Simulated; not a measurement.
# MoSe2 (model structure): what the settings do to the optical spectrum

How far do the settings move the optical read-outs of MoSe2 (model structure)? The structure is a model built here, which may or may not match a known phase.

Main program and level: unnamed code; DFT, PBE, plane-wave PAW, default files, scalar-relativistic, independent-particle optical response without local fields.

## (1) The structure

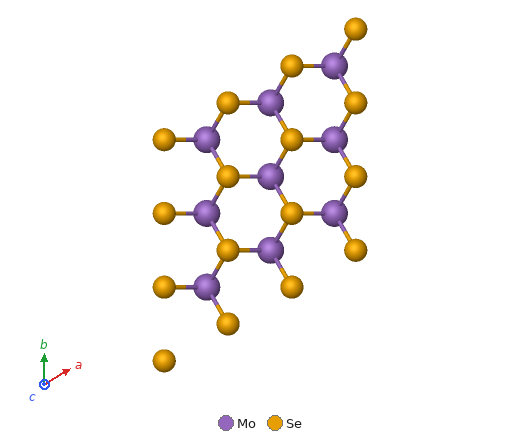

Start, viewed from above; molybdenum purple, selenium orange. 3×3×1 cells are drawn. Bonds to atoms that aren't drawn are left out. Some periodic images of atoms are drawn too.

The cell holds 3 atoms: 1 Mo and 2 Se. Cell: a = 3.394 Å, b = 3.394 Å, c = 30.419 Å, α = 90.0°, β = 90.0°, γ = 60.0°. All S replaced by Se in a single layer of MoS2. Vacuum lies along c. The height across the vacuum is the one that the program set for its solve, not the one typed.

## (2) Relaxation

Spectra hang on bond lengths, so the cell is first brought to its minimum.

This step: DFT, PBE, plane-wave PAW, default files, scalar-relativistic, relaxation.

File input.yaml:

```yaml
crystal:
  lattice:
    - [3.3943956, 0.0, 0.0]
    - [1.6971978, 2.93963283, 0.0]
    - [0.0, 0.0, 19.08115]
  atoms:
    - { symbol: Mo, position: [0.66666667, 0.66666667, 0.5001731] }
    - { symbol: Se, position: [0.0, 0.0, 0.41327313] }
    - { symbol: Se, position: [0.0, 0.0, 0.58672687] }
  periodic: [true, true, false]
kpoints:
  mp_grid: { grid: [9, 9, 1] }
scf:
  occupations: { method: fermi_dirac, width: 0.05 }
hamiltonian:
  xc: pbe
  pseudopotentials: { kind: paw }
output:
  forces: true
  stress: true
relax:
  f_tol: 0.02
  max_steps: 50
  cell: {}
```

Run with:

```
> dft run input.yaml --threads 4 --pin off --max-ram 8192MiB --backend cpu --events-out ev --progress --plain --runs-dir out
```

Numbers of over 12 decimals in the logs are rounded to 6 here.

The log of the run:

```text
[...]
cell:  # Å, volume = 290.3471 Å³
    - [3.319848, 0, 0]
    - [1.659924, 2.875073, 0]
    - [0, 0, 30.419393662002]
  atoms:
    - { symbol: Mo, position: [0.666667, 0.666667, 0.313671] }
    - { symbol: Se, position: [-5.659360386251371e-19, 3.7007434016308455e-17, 0.258807] }
    - { symbol: Se, position: [6.616012501899331e-19, 3.700743401630845e-17, 0.368534] }
[key lines of the parts left out:]
SCF converged after 8 iterations
Free energy (F): -15896.226668 eV
Fermi energy:    -4.596164 eV
P = ½ c Tr σ = 0.0008 N/m
```

It took 13 s on 4 threads of Arm Neoverse V2, shared host; peak memory 0.56 GiB.

With the open boundary the program solves in a cell lengthened to 30.4 Å along the normal; volumes below are of that cell.

The steps of the relaxation:

| step | energy less that of the first step (eV) | largest force component (eV/Å) | volume (Å³) |
| --- | --- | --- | --- |
| 1 | 0.0000 | 0.2094 | 303.53 |
| 2 | -0.0373 | 0.0902 | 286.54 |
| 3 | -0.0406 | 0.0887 | 290.75 |
| 4 | -0.0409 | 0.0237 | 290.50 |
| 5 | -0.0409 | 0.0003 | 290.35 |
| 6* | -0.0406 | 0.0003 | 290.35 |

Relaxation steps marked * repeat the geometry before them on a plane-wave basis chosen anew for their cell, so energy and pressure can jump there.

Forces are held to the 6 operations that the run works with; a distortion that breaks them can't arise in this run.

| cell as run | before | after | change |
| --- | --- | --- | --- |
| a (Å) | 3.394 | 3.320 | -2.2 % |
| b (Å) | 3.394 | 3.320 | -2.2 % |

The atoms that moved most (Å, along periodic axes as changes of fractional coordinates times the final cell, across vacuum about the mean position):

| atom | dx | dy | dz | length |
| --- | --- | --- | --- | --- |
| Se3 | 0.000 | 0.000 | 0.015 | 0.015 |
| Se2 | 0.000 | 0.000 | -0.013 | 0.013 |

Final coordinates:

```xyz
3
Lattice="3.3198 0.0000 0.0000 1.6599 2.8751 0.0000 0.0000 0.0000 30.4194" Properties=species:S:1:pos:R:3
Mo    3.3198    1.9167    9.5417
Se    0.0000    0.0000    7.8727
Se    0.0000    0.0000   11.2106
```

The relaxation ends with a largest force component of 3.2e-4 eV/Å.

## (3) Spectrum

With the density converged, the vertical transitions are summed over the zone.

This step: DFT, PBE, plane-wave PAW, default files, scalar-relativistic, independent-particle optical response without local fields.

File input.yaml:

```yaml
crystal:
  lattice:
    - [3.3198478681, 0.0, 0.0]
    - [1.659923934, 2.8750725904, 0.0]
    - [0.0, 0.0, 18.34]
  atoms:
    - { symbol: Mo, position: [0.6666666667, 0.6666666667, 0.5000006792] }
    - { symbol: Se, position: [0.0, 0.0, 0.4090009577] }
    - { symbol: Se, position: [0.0, 0.0, 0.5909990423] }
kpoints:
  mp_grid: { grid: [9, 9, 1] }
scf:
  occupations: { method: fixed }
hamiltonian:
  xc: pbe
  pseudopotentials: { kind: paw }
output:
  optics:
    e_range: [0, 10]
    de: 0.05
    sigma: 0.05
    nscf_kmesh: { grid: [18, 18, 1] }
    bands: { spectra_wanted_up_to: 10 }
```

The log of the run:

```text
[...]
Crystal: 3 atoms, lattice volume = 175.052 Å³
Basis set: ecut = 420 eV, 3457 PW (Γ)
Bands: 28, of which v1, the nominal top of the filled ones, is band 23 counted from 1 (22 counted from 0)
[...]
k-points: 12 of 81 (time reversal used)
[...]
SCF 1 converged in 10 iterations: F = -15896.226686 eV  dr2 = 1.17e-12
[...]
SCF converged after 10 iterations
Free energy (F): -15896.226686 eV
[...]
Fermi energy:    0.689273 eV
[...]
(head of the table of spectra)
# eps_inf(xx yy zz) = 6.803813 6.803813 3.909975
# eps_inf_bands = all
# eps_inf_summed_bands(xx yy zz) = 6.749880 6.749880 3.863004
# eps_inf_completed(xx yy zz) = 6.803813 6.803813 3.909975
# k_sum = mesh_cells
# eps2_relative_error = 0.0016
# eps_inf_relative_error = 0.0039
# f_sum_n_eff(xx yy zz) = 20.311676 20.311676 20.757531 of n_electrons = 46.000000
# f_sum_n_eff_momentum_only(xx yy zz) = 18.606114 18.606114 18.901215
# n_bands = 45
# n_bands_set_by = photon_energy
# valid_up_to_ev = 13.181458
# evaluated_top_ev = 77.650000
# all_electron_strengths = true
# band_completion = completed
# lanczos_steps = 10
# wanted_up_to_ev = 10.000000
# change_inside_cells = 0.0016 (estimated)
```

Wall time 32 s (4 threads); peak memory 1.1 GiB.

Numbers from this step:

- static polarisability along x: 8.470 Å
- onset (0.5 % absorbance, or the direct gap if higher): 1.449 eV
- strongest absorbance peak: 2.367 eV
- peak absorbance: 25.63 %
- least direct gap on the mesh: 1.449 eV
- bands summed: 45
- spectra valid up to: 13.18 eV
- program's estimate of the k-sum error in Im epsilon: 0.16 %
- electrons in the f-sum: 20.31

The absorbance of the free sheet, E ∥ x or y has structure finer than the step of the table below, so its rows give means over 0.5 eV, whole bins alone (the curve runs from 0 to 10 eV). Peaks (eV: height): 2.35: 25.2, 3.00: 24.2, 3.90: 23.0, 4.65: 18.2, 5.85: 19.0, 8.00: 9.06, 9.75: 18.2.

The absorbance of the free sheet, E ∥ x or y by photon energy; means over each step:

| photon energy (eV) | absorbance of the free sheet, E ∥ x or y (%) |
| --- | --- |
| 1.0 | 0 |
| 1.5 | 2.77 |
| 2.0 | 6.30 |
| 2.5 | 17.9 |
| 3.0 | 17.8 |
| 3.5 | 15.9 |
| 4.0 | 18.2 |
| 4.5 | 15.4 |
| 5.0 | 13.6 |
| 5.5 | 15.7 |
| 6.0 | 13.4 |
| 6.5 | 6.98 |
| 7.0 | 7.54 |
| 7.5 | 4.14 |
| 8.0 | 7.67 |
| 8.5 | 6.82 |
| 9.0 | 8.68 |
| 9.5 | 15.0 |

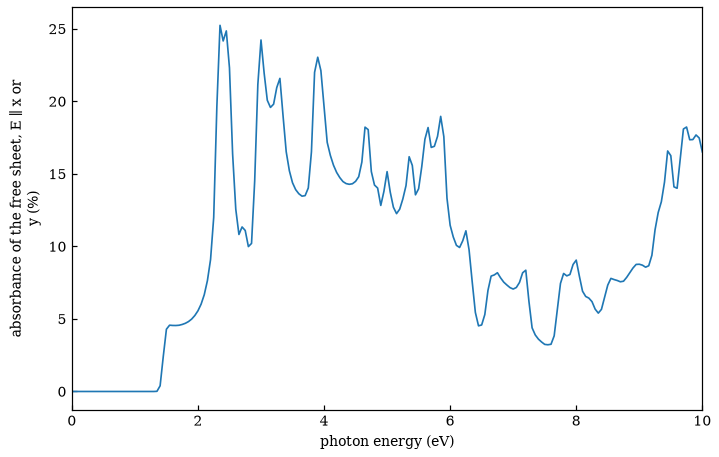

Absorbance of the free sheet, E ∥ x or y, plotted against photon energy.

## (4) Spin-orbit coupling

Spin-orbit coupling splits p, d and f bands, most on heavy atoms, and doubles the states to solve for.

This step: DFT, PBE, plane-wave PAW, default files, with spin-orbit coupling, independent-particle optical response without local fields.

input.yaml: that of step 3 with these lines changed.

```diff
@@ -15,3 +15,6 @@
   xc: pbe
-  pseudopotentials: { kind: paw }
+  pseudopotentials: { kind: paw_fr }
+magnetization:
+  noncollinear: true
+  spin_orbit: true
 output:
```

The log of the run:

```text
[...]
Crystal: 3 atoms, lattice volume = 175.052 Å³
Basis set: ecut = 420 eV, 3457 PW (Γ)
Bands: 56, of which v1, the nominal top of the filled ones, is band 46 counted from 1 (45 counted from 0)
[...]
k-points: 12 of 81 (time reversal used)
[...]
SCF 1 converged in 11 iterations: F = -15897.724679 eV  dr2 = 3.72e-12
[...]
SCF converged after 11 iterations
Magnetization: |M| = 0.0000 μB,  M = (+0.0000, +0.0000, +0.0000) μB
[...]
Free energy (F): -15897.724679 eV
[...]
Fermi energy:    0.788729 eV
[...]
(head of the table of spectra)
# eps_inf(xx yy zz) = 6.826657 6.826657 3.910059
# eps_inf_bands = all
# eps_inf_summed_bands(xx yy zz) = 6.769153 6.769153 3.858376
# eps_inf_completed(xx yy zz) = 6.826657 6.826657 3.910059
# k_sum = mesh_cells
# eps2_relative_error = 0.0013
# eps_inf_relative_error = 0.0039
# f_sum_n_eff(xx yy zz) = 20.148493 20.148493 20.571643 of n_electrons = 46.000000
# f_sum_n_eff_momentum_only(xx yy zz) = 18.463430 18.463430 18.735785
# n_bands = 88
# n_bands_set_by = photon_energy
# valid_up_to_ev = 12.879824
# evaluated_top_ev = 77.100000
# all_electron_strengths = true
# band_completion = completed
# lanczos_steps = 11
# wanted_up_to_ev = 10.000000
# change_inside_cells = 0.0017 (estimated)
```

Run time: 3.8 min. Hardware: 4 threads; peak memory 2.1 GiB; 15 min of CPU time.

This step gave:

```
static polarisability along x                         : 8.504 Å
onset (0.5 % absorbance, or the direct gap if higher) : 1.341 eV
strongest absorbance peak                             : 2.443 eV
peak absorbance                                       : 26.89 %
least direct gap on the mesh                          : 1.341 eV
bands summed                                          : 88
spectra valid up to                                   : 12.88 eV
program's estimate of the k-sum error in Im epsilon   : 0.13 %
electrons in the f-sum                                : 20.15
```

The absorbance of the free sheet has structure finer than the step of the table below, so its rows give means over 0.5 eV, whole bins alone (the curve runs from 0 to 10 eV). Peaks (eV: height): base run 2.35: 25.2, 3.00: 24.2, 3.90: 23.0, 4.65: 18.2, 5.85: 19.0, 8.00: 9.06, 9.75: 18.2; spin-orbit coupling 2.45: 26.8, 3.00: 23.6, 3.30: 20.9, 3.90: 20.7, 5.85: 19.9, 6.75: 8.26, 9.80: 17.8.

The runs together. Table of absorbance of the free sheet by photon energy; means over each step:

| photon energy (eV) | base run (%) | spin-orbit coupling (%) |
| --- | --- | --- |
| 1.0 | 0 | 5.5e-4 |
| 1.5 | 2.77 | 2.79 |
| 2.0 | 6.30 | 7.12 |
| 2.5 | 17.9 | 17.4 |
| 3.0 | 17.8 | 17.8 |
| 3.5 | 15.9 | 16.2 |
| 4.0 | 18.2 | 17.4 |
| 4.5 | 15.4 | 15.8 |
| 5.0 | 13.6 | 13.3 |
| 5.5 | 15.7 | 15.6 |
| 6.0 | 13.4 | 13.5 |
| 6.5 | 6.98 | 7.19 |
| 7.0 | 7.54 | 7.27 |
| 7.5 | 4.14 | 4.61 |
| 8.0 | 7.67 | 7.61 |
| 8.5 | 6.82 | 6.78 |
| 9.0 | 8.68 | 8.79 |
| 9.5 | 15.0 | 14.9 |

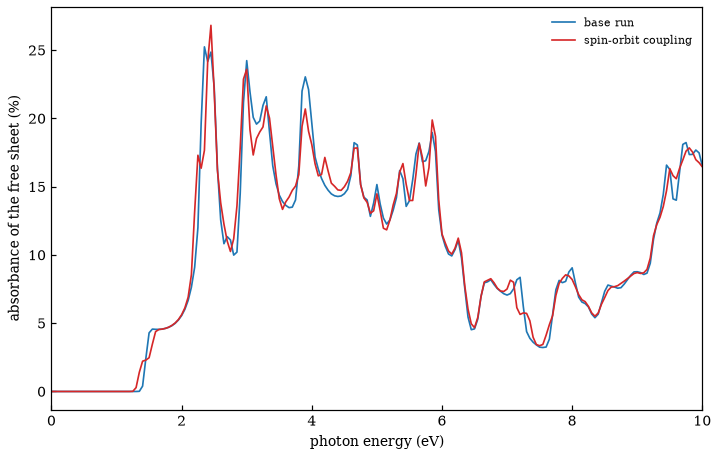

Absorbance of the free sheet, plotted against photon energy.

The static polarisability goes from 8.47 to 8.50 Å, the least direct gap goes from 1.45 to 1.34 eV, the onset goes from 1.45 to 1.34 eV and the strongest peak goes from 2.37 to 2.44 eV, at 7.2 times the base run's time.

## (5) Results

```json
{"static polarisability along x": "8.47 Å", "onset (0.5 % absorbance, or the direct gap if higher)": "1.45 eV", "strongest absorbance peak": "2.37 eV", "peak absorbance": "25.6 %"}
```

**Reading.** The static polarisability changes by under 1 % in “spin-orbit coupling”. Lines 0.05 eV wide carry a tail of absorption under the direct gap, past the threshold already at 1.40 eV. Excitons and phonon-assisted transitions are missing, and so are local fields; PBE gaps are as a rule too small, which pulls the onset down and the polarisability up. In the base run ε includes the program's bounded estimate of what the bands above those summed add. In the base run the cell is 18.3 Å high, and the in-plane polarisability is (ε − 1) times that height over 4π; a run in another cell uses its own height.

[Logs are printed without paths, hosts, clocks, repeated set-up lines and the standing remarks that a program may print on its own settings, such as how far it seeks lower states.]

[Hosts, paths, dates, database ids (printed as entryN), source tags and the programs' standing remarks are cut or masked in the printed files.]
